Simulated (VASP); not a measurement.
# A VASP study of GaS (PBEsol + D3(BJ)): structure first, properties next, part 6 of 7

Aim: relax GaS with PBEsol + D3(BJ), compute its properties on that cell and hold them against experiment. The start is a cell from a database of measured crystal structures.

VASP 6.6.1, plane waves and PAW; the level of theory is named at each step.

Still holding for the runs below: Spin-orbit coupling is off here; it would split degenerate levels.

So far, least gap on mesh and path (eV): step 5 (band structure (PBEsol + D3(BJ)), PBEsol with D3(BJ)) 1.28; step 9 (band structure (PBEsol + D3(BJ) + SOC)) 1.28. The relaxed cell has a = 3.532, c = 14.994 Å (conventional setting).

## 10. Starting orbitals for the hybrid

This step: PBEsol; plane waves and PAW (Ga_d, S) (VASP 6.6.1).

A hybrid converges badly from random orbitals, so a cheap semilocal run writes a WAVECAR on the same mesh first.

INCAR

```
SYSTEM = GaS
PREC = Accurate
ENCUT = 400
EDIFF = 1E-05
NELM = 100
ISMEAR = 0
SIGMA = 0.05
LREAL = .FALSE.
ALGO = Normal
GGA = PS
NBANDS = 47
LORBIT = 11
LWAVE = .TRUE.
LCHARG = .FALSE.
KPAR = 2
NCORE = 2
```

POSCAR

```
GaS
1.0
    3.5318761398      0.0000000000      0.0000000000
   -1.7659380699      3.0586944601      0.0000000000
    0.0000000000      0.0000000000     14.9942721555
Ga S
4 4
Direct
    0.3333333333      0.6666666667      0.1694662633
    0.6666666667      0.3333333333      0.6694662633
    0.3333333333      0.6666666667      0.3305337367
    0.6666666667      0.3333333333      0.8305337367
    0.3333333333      0.6666666667      0.5967427434
    0.6666666667      0.3333333333      0.0967427434
    0.3333333333      0.6666666667      0.9032572566
    0.6666666667      0.3333333333      0.4032572566
```

KPOINTS

```
Automatic mesh
0
Gamma
5 5 1
0 0 0
```

PAW data sets: Ga_d and S (PBE family, release 64).

Launch:

```bash
> mpirun -np 4 vasp_std
```

What it wrote:

```text
[... set-up lines as in an earlier step ...]
 entering main loop
       N       E                     dE             d eps       ncg     rms          rms(c)
DAV:   1     0.695970156846E+03    0.69597E+03   -0.30103E+04   507   0.207E+03
DAV:   2     0.854206679658E+02   -0.61055E+03   -0.58624E+03   502   0.581E+02
DAV:   3    -0.285716173109E+02   -0.11399E+03   -0.11029E+03   573   0.173E+02
DAV:   4    -0.367042181116E+02   -0.81326E+01   -0.80695E+01   596   0.490E+01
DAV:   5    -0.369968978341E+02   -0.29268E+00   -0.29236E+00   632   0.904E+00    0.136E+01
DAV:   6    -0.361349923298E+02    0.86191E+00   -0.14784E+00   700   0.191E+01    0.865E+00
DAV:   7    -0.360353316819E+02    0.99661E-01   -0.12324E+00   576   0.610E+00    0.116E+00
DAV:   8    -0.360241068145E+02    0.11225E-01   -0.24847E-01   628   0.491E+00    0.149E+00
DAV:   9    -0.360247709297E+02   -0.66412E-03   -0.20204E-02   569   0.976E-01    0.251E-01
DAV:  10    -0.360238750942E+02    0.89584E-03   -0.32102E-03   684   0.429E-01    0.293E-01
DAV:  11    -0.360240540075E+02   -0.17891E-03   -0.25334E-03   553   0.242E-01    0.753E-02
DAV:  12    -0.360240047860E+02    0.49221E-04   -0.27834E-04   556   0.127E-01    0.267E-02
DAV:  13    -0.360240169972E+02   -0.12211E-04   -0.79491E-05   503   0.473E-02    0.227E-02
DAV:  14    -0.360240136108E+02    0.33864E-05   -0.19705E-05   412   0.314E-02
   1 F= -.36024014E+02 E0= -.36024014E+02  d E =-.235284E-15
 writing wavefunctions
```

Elapsed: 8.8 s, on 4 MPI ranks of Intel Xeon 6975P-C (Granite Rapids), shared host; peak memory 0.64 GiB.

OUTCAR, selected parts (step 10):

```text
   k-points           NKPTS =      5   k-points in BZ     NKDIM =      5   number of bands    NBANDS=     47

   NELECT =      76.0000    total number of electrons

 E-fermi :   4.8621

 k-point     1 :       0.0000    0.0000    0.0000
  band No.  band energies     occupation
    ...
     34       3.0229      2.00000
     35       3.0229      2.00000
     36       3.1277      2.00000
     37       3.1277      2.00000
     38       4.5919      2.00000
     39       6.3419      0.00000
     40       7.0907      0.00000
     41       7.3741      0.00000
     42       7.6848      0.00000
     43       9.1092      0.00000
    ...

  Total        2.1149630      2.1149630      2.1910485      0.0000000      0.0000000      0.0000000
  in kB       20.9192644     20.9192644     21.6718322      0.0000000      0.0000000      0.0000000
  external PRESSURE =      21.1701203 kB  Pullay stress =       0.0000000 kB

 POSITION                                       TOTAL-FORCE (eV/Angst)
 -----------------------------------------------------------------------------------
     -0.00000      2.03913      2.54102         0.000000      0.000000      0.015526
      1.76594      1.01956     10.03816        -0.000000      0.000000      0.015526
     -0.00000      2.03913      4.95611         0.000000      0.000000     -0.015526
      1.76594      1.01956     12.45325        -0.000000      0.000000     -0.015526
     -0.00000      2.03913      8.94772        -0.000000     -0.000000      0.013227
      1.76594      1.01956      1.45059         0.000000     -0.000000      0.013227
     -0.00000      2.03913     13.54369        -0.000000     -0.000000     -0.013227
      1.76594      1.01956      6.04655         0.000000      0.000000     -0.013227
 -----------------------------------------------------------------------------------
    total drift:                               -0.000000      0.000000      0.000000

  FREE ENERGIE OF THE ION-ELECTRON SYSTEM (eV)
  ---------------------------------------------------
  free  energy   TOTEN  =       -36.0240136108 eV

  energy  without entropy=      -36.0240136108  energy(sigma->0) =      -36.02401361

[... 8 parts as in an earlier step ...]

[... 7 further parts left out ...]
```

At this level the cell is under a pressure of 2.1 GPa, so at these settings it is away from equilibrium.

This step gave:

| Property | Result |
| --- | --- |
| SCF cycles | 14 |
| bands | 47 |
| free energy (TOTEN) | -36.02 eV |
| Fermi energy | 4.862 eV |
| pressure | 2.117 GPa |
| conduction bottom at k | 0.4, 0, 0 |
| gap on the k-mesh | 1.332 eV |
| least direct gap on the k-mesh | 1.75 eV |

## 11. Band structure (HSE06)

This step: HSE06; plane waves and PAW (Ga_d, S) (VASP 6.6.1).

HSE06 mixes in a quarter of exact exchange at short range, at far higher cost; in semiconductors this cures much of the gap error, while metals seldom gain.

INCAR

```
SYSTEM = GaS
PREC = Accurate
ENCUT = 400
EDIFF = 1E-06
NELM = 100
ISMEAR = 0
SIGMA = 0.05
LREAL = .FALSE.
ALGO = Normal
LHFCALC = .TRUE.
AEXX = 0.25
GGA = PE
HFSCREEN = 0.2
LASPH = .TRUE.
NBANDS = 47
PRECFOCK = Fast
LORBIT = 11
LWAVE = .FALSE.
LCHARG = .FALSE.
KPAR = 2
```

POSCAR is that of step 10.

KPOINTS is that of step 10.

KPOINTS_OPT

```
Line mode
6
Line-mode
Reciprocal
  0.00000000   0.00000000   0.00000000 GAMMA
  0.50000000   0.00000000   0.00000000 M

  0.50000000   0.00000000   0.00000000 M
  0.33333333   0.33333333   0.00000000 K

  0.33333333   0.33333333   0.00000000 K
  0.00000000   0.00000000   0.00000000 GAMMA

  0.00000000   0.00000000   0.00000000 GAMMA
  0.00000000   0.00000000   0.50000000 A

  0.00000000   0.00000000   0.50000000 A
  0.50000000   0.00000000   0.50000000 L

  0.50000000   0.00000000   0.50000000 L
  0.33333333   0.33333333   0.50000000 H

  0.33333333   0.33333333   0.50000000 H
  0.00000000   0.00000000   0.50000000 A

  0.50000000   0.00000000   0.50000000 L
  0.50000000   0.00000000   0.00000000 M

  0.33333333   0.33333333   0.00000000 K
  0.33333333   0.33333333   0.50000000 H
```

The WAVECAR or CHGCAR of an earlier step is read.

Launch:

```bash
> mpirun -np 4 vasp_std
```

What it wrote:

```text
[banner, memory and clock lines left out]
running    4 mpi-ranks, on    1 nodes
 distrk:  each k-point on    2 cores,    2 groups
 distr:  one band on    1 cores,    2 groups

 POSCAR found type information on POSCAR GaS
 POSCAR found :  2 types and       8 ions
 LDA part: xc-table for (Slater+PW92), standard interpolation
 [... a notice as in an earlier step ...]

 found WAVECAR, reading the header
  number of bands has changed, file:    47 present:    48
  trying to continue reading WAVECAR, but it might fail
 POSCAR, INCAR and KPOINTS ok, starting setup
 FFT: planning ... GRIDC
 FFT: planning ... GRID_SOFT
 FFT: planning ... GRID
 reading WAVECAR
 random initialization beyond band           47
 the WAVECAR file was read successfully
 initial charge from wavefunction
 entering main loop
       N       E                     dE             d eps       ncg     rms          rms(c)
DAV:   1    -0.400170974239E+02   -0.40017E+02   -0.31569E+00   640   0.285E+01    0.246E+00
DAV:   3    -0.399856130247E+02    0.14898E-01   -0.68519E-02   640   0.216E+00    0.208E+00
DAV:   4    -0.399853449385E+02    0.26809E-03   -0.15910E-02   632   0.815E-01    0.134E+00
DAV:   5    -0.399850542489E+02    0.29069E-03   -0.11290E-03   632   0.296E-01    0.804E-01
DAV:   6    -0.399848472135E+02    0.20704E-03   -0.34228E-04   632   0.161E-01    0.464E-01
DAV:   7    -0.399848027831E+02    0.44430E-04   -0.17243E-04   576   0.104E-01    0.244E-01
DAV:   8    -0.399847890972E+02    0.13686E-04   -0.29577E-05   640   0.626E-02    0.134E-01
DAV:   9    -0.399847830098E+02    0.60874E-05   -0.64719E-06   560   0.348E-02    0.750E-02
DAV:  10    -0.399847808406E+02    0.21692E-05   -0.28861E-06   496   0.201E-02    0.425E-02
DAV:  11    -0.399847799932E+02    0.84741E-06   -0.11130E-06   344   0.143E-02
   1 F= -.39984780E+02 E0= -.39984780E+02  d E =-.738543E-17
 Start KPOINTS_OPT (optional k-point list driver)
k-point batch [1-5\54]
       N       E                     dE             ncg
DAV:   1     0.131082179605E+04   -0.28744E+04      520
DAV:   2    -0.225761504794E+04   -0.35684E+04      512
DAV:   3    -0.294325274878E+04   -0.68564E+03      560
DAV:   4    -0.300775352900E+04   -0.64501E+02      600
DAV:   5    -0.301058184873E+04   -0.28283E+01      672
DAV:   6    -0.301070363397E+04   -0.12179E+00      712
DAV:   7    -0.301070605789E+04   -0.24239E-02      680
DAV:   8    -0.301070611553E+04   -0.57633E-04      648
DAV:   9    -0.301070611733E+04   -0.18074E-05      464
DAV:  10    -0.301070611744E+04   -0.10224E-06      384
[...]
k-point batch [51-54\54]
       N       E                     dE             ncg
DAV:   1     0.322728372624E+04   -0.90899E+04      432
DAV:   2     0.483821071424E+03   -0.27435E+04      400
DAV:   3    -0.725611401960E+01   -0.49108E+03      424
DAV:   4    -0.490358637300E+02   -0.41780E+02      520
DAV:   5    -0.505112391618E+02   -0.14754E+01      528
DAV:   6    -0.505452723866E+02   -0.34033E-01      568
DAV:   7    -0.505461618878E+02   -0.88950E-03      544
DAV:   8    -0.505461847842E+02   -0.22896E-04      504
DAV:   9    -0.505461853606E+02   -0.57643E-06      352
```

The job ended after 37 min (4 MPI ranks; peak memory 1.3 GiB).

OUTCAR, selected parts (step 11):

```text
   k-points           NKPTS =      5   k-points in BZ     NKDIM =     25   number of bands    NBANDS=     48

   NELECT =      76.0000    total number of electrons

  exchange ACFDT corr.  =         0.00000000  see jH, gK, PRB 81, 115126

 E-fermi :   4.4480

 k-point     1 :       0.0000    0.0000    0.0000
  band No.  band energies     occupation
    ...
     34       2.4637      2.00000
     35       2.4637      2.00000
     36       2.5755      2.00000
     37       2.5755      2.00000
     38       4.1623      2.00000
     39       7.0805      0.00000
     40       7.8093      0.00000
     41       8.0863      0.00000
     42       8.4132      0.00000
     43       9.8040      0.00000
    ...

 POSITION                                       TOTAL-FORCE (eV/Angst)
 -----------------------------------------------------------------------------------
     -0.00000      2.03913      2.54102         0.000000      0.000000     -0.217391
      1.76594      1.01956     10.03816        -0.000000      0.000000     -0.217391
     -0.00000      2.03913      4.95611         0.000000     -0.000000      0.217391
      1.76594      1.01956     12.45325        -0.000000     -0.000000      0.217391
     -0.00000      2.03913      8.94772         0.000000      0.000000      0.180291
      1.76594      1.01956      1.45059        -0.000000     -0.000000      0.180291
     -0.00000      2.03913     13.54369         0.000000      0.000000     -0.180291
      1.76594      1.01956      6.04655        -0.000000     -0.000000     -0.180291
 -----------------------------------------------------------------------------------
    total drift:                                0.000004     -0.000003     -0.000005

  FREE ENERGIE OF THE ION-ELECTRON SYSTEM (eV)
  ---------------------------------------------------
  free  energy   TOTEN  =       -39.9847799932 eV

  energy  without entropy=      -39.9847799932  energy(sigma->0) =      -39.98477999

[... 8 parts as in an earlier step ...]

[... 7 further parts left out ...]
```

The k-mesh is coarse for exact exchange; levels may shift by about 0.1 eV on a finer one.

Numbers from this step:

| Property | Result |
| --- | --- |
| SCF cycles | 11 |
| bands | 48 |
| free energy (TOTEN) | -39.98 eV |
| Fermi energy | 4.448 eV |
| least gap on mesh and path | 2.111 eV |
| least direct gap on mesh and path | 2.918 eV |
| conduction bottom at k | 0.5, 0, 0 |

The electronic bands at the labelled points (eV, zero at the valence-band top; v1 is the highest filled band, c1 the lowest empty one):

| point | v4 | v3 | v2 | v1 | c1 | c2 | c3 | c4 |
| --- | --- | --- | --- | --- | --- | --- | --- | --- |
| Γ | -1.70 | -1.59 | -1.59 | 0.00 | 2.92 | 3.65 | 3.92 | 4.25 |
| M | -2.91 | -2.78 | -2.67 | -1.90 | 2.11 | 2.58 | 2.78 | 3.50 |
| K | -2.85 | -2.85 | -2.25 | -2.25 | 2.13 | 2.85 | 4.42 | 4.42 |
| Γ | -1.70 | -1.59 | -1.59 | 0.00 | 2.92 | 3.65 | 3.92 | 4.25 |
| A | -1.63 | -1.63 | -0.84 | -0.84 | 3.38 | 3.38 | 4.05 | 4.05 |
| L | -2.99 | -2.99 | -2.26 | -2.26 | 2.41 | 2.41 | 3.04 | 3.04 |
| H | -3.12 | -3.12 | -2.10 | -2.10 | 2.44 | 2.44 | 4.13 | 4.13 |
| A | -1.63 | -1.63 | -0.84 | -0.84 | 3.38 | 3.38 | 4.05 | 4.05 |
| jump to L | -2.99 | -2.99 | -2.26 | -2.26 | 2.41 | 2.41 | 3.04 | 3.04 |
| M | -2.91 | -2.78 | -2.67 | -1.90 | 2.11 | 2.58 | 2.78 | 3.50 |
| jump to K | -2.85 | -2.85 | -2.25 | -2.25 | 2.13 | 2.85 | 4.42 | 4.42 |
| H | -3.12 | -3.12 | -2.10 | -2.10 | 2.44 | 2.44 | 4.13 | 4.13 |

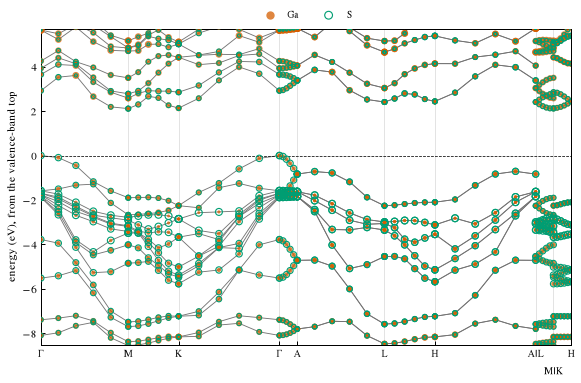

Electronic bands along the path; dots are coloured as in the legend, and their area grows with the weight.

Force by atom:

| atom | x (eV/Å) | y (eV/Å) | z (eV/Å) | size |
| --- | --- | --- | --- | --- |
| Ga1 | 0.000 | 0.000 | -0.217 | 0.217 |
| Ga2 | 0.000 | 0.000 | -0.217 | 0.217 |
| Ga3 | 0.000 | 0.000 | 0.217 | 0.217 |
| Ga4 | 0.000 | 0.000 | 0.217 | 0.217 |
| S5 | 0.000 | 0.000 | 0.180 | 0.180 |
| S6 | 0.000 | 0.000 | 0.180 | 0.180 |
| S7 | 0.000 | 0.000 | -0.180 | 0.180 |
| S8 | 0.000 | 0.000 | -0.180 | 0.180 |

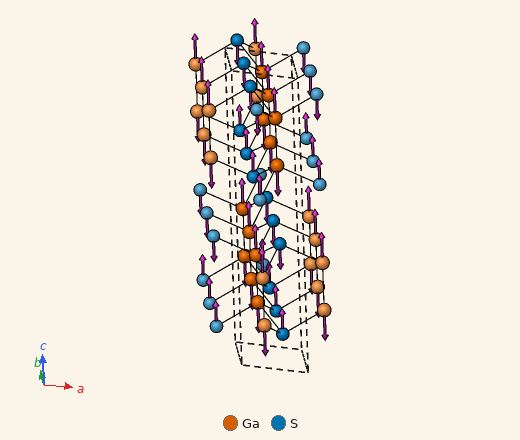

Force as arrows, the longest 0.217 eV/Å. 1×3×1 cells are drawn. Some periodic images of atoms are drawn too.

The gap moves by +0.83 eV against PBEsol with D3(BJ), which ran on another mesh.

(Continued in part 7 of 7.)

[Lines on the potential files, build, host, timing and source positions are cut from VASP's logs without a mark.]

[Logs are printed without paths, hosts, clocks, repeated set-up lines and the standing remarks that a program may print on its own settings, such as how far it seeks lower states.]

[Hosts, paths, dates, database ids (printed as entryN), source tags and the programs' standing remarks are cut or masked in the printed files.]

[A measured line is paired with the nearest computed mode of its activity, which favours agreement.]

[In band tables of VASP the shares of atoms and orbitals are scaled to a sum of 1 inside the atoms' spheres.]
